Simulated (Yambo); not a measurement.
# Excitons in the absorption of PbI₂

PbI₂ in the trigonal space group P3̄m1; a = 4.555 Å and c = 6.977 Å. Yambo solved the Bethe–Salpeter equation on PBE bands, whose empty ones were raised by 0.83 eV, with 3 filled and 4 empty bands. The dashed curve leaves the interaction of electron and hole out. All lines were widened by a Gaussian of 0.33 eV.

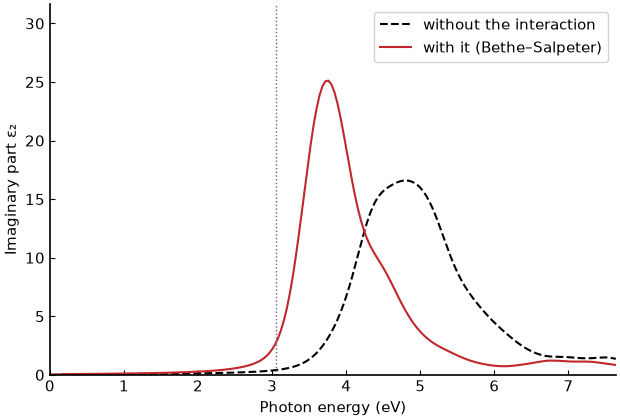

The dotted line marks the smallest vertical gap on the mesh, 3.05 eV. The interaction adds strength to the first part of the spectrum. The tallest peak lies at 3.8 eV with the interaction and at 4.8 eV without.

On a mesh of 12 × 12 × 8 k-points a binding energy isn't settled, but the trend is clear. All energies rest on the gap that was put in, which can be off by over 1 eV. Only the bands nearest the gap take part, so both curves lack strength, most of all at high energy. Spin–orbit coupling, sizeable for Pb and I, isn't included.

Unless a measurement is named, the values are calculated.

Measured cost: 9.8 min on 4 MPI ranks of Arm Neoverse V2, shared host (Yambo, BSE, from stored screening, PBE, PbI2, 3 atoms, k-mesh 12×12×8, cutoff 76 Ry, 4 empty bands). The earlier runs whose files it reads are not counted.
